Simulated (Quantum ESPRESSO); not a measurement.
# Atomic motion in the optical modes of SrC₂

SrC₂ (space group I4/mmm, No. 139), a = 3.987 Å and c = 6.677 Å. Drawn are three of the zone-centre modes. The arrows give direction and relative size of each atom's displacement. Modes computed with LDA in Quantum ESPRESSO (a plane-wave cutoff of 1007 eV and 8 × 8 × 8 k-points), at the computed lattice constants.

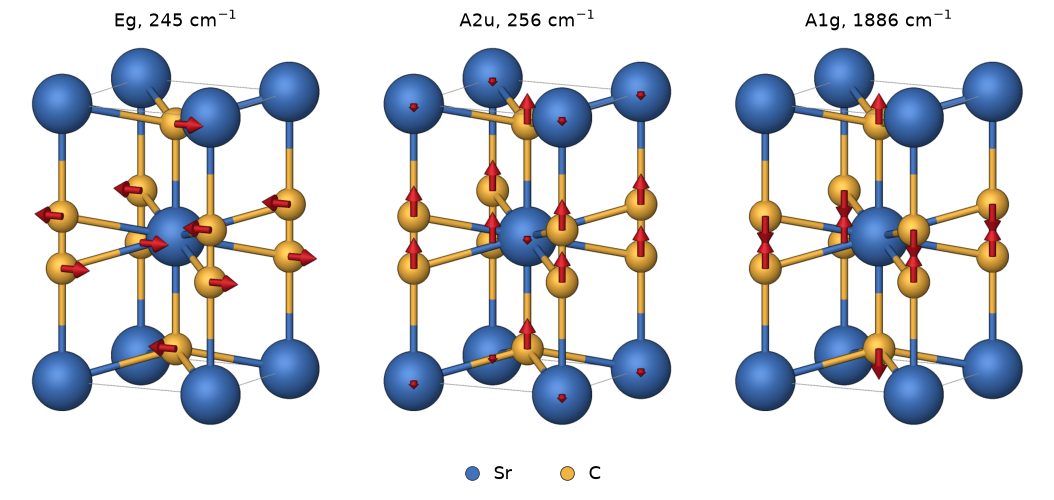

- The Eg mode at 245 cm⁻¹ is twofold, so the motion can also point elsewhere; in it the Sr atom stays at rest and the C atoms move. It is seen in Raman scattering.
- The A2u mode at 256 cm⁻¹: C has 78 % of the kinetic energy.
- The A1g mode at 1886 cm⁻¹: only C atoms move. It is seen in Raman scattering.
- For polar vibrations these are the transverse frequencies; the longitudinal partner, which the crystal's own electric field lifts, lies higher.

Measured cost of this study's runs, whether or not they are used above (LDA, SrC2, 3 atoms, k-mesh 8×8×8, cutoff 74 Ry), on shared hosts:

| program | run | hardware | wall time |
| --- | --- | --- | --- |
| Quantum ESPRESSO's pw.x | SCF | 8 MPI ranks of Arm Neoverse V1 | 13 s |
| Quantum ESPRESSO's ph.x | phonons by linear response | 8 MPI ranks of Arm Neoverse V1 | 11 min |
| Quantum ESPRESSO's dynmat.x | zone-centre modes, IR and Raman | 1 thread of Arm Neoverse V1 | 0.45 s |

Each time is that of one step. Some steps read the files of earlier runs, which need not all be listed here.

[This study's Quantum ESPRESSO runs used a patched development version (8.0dev).]
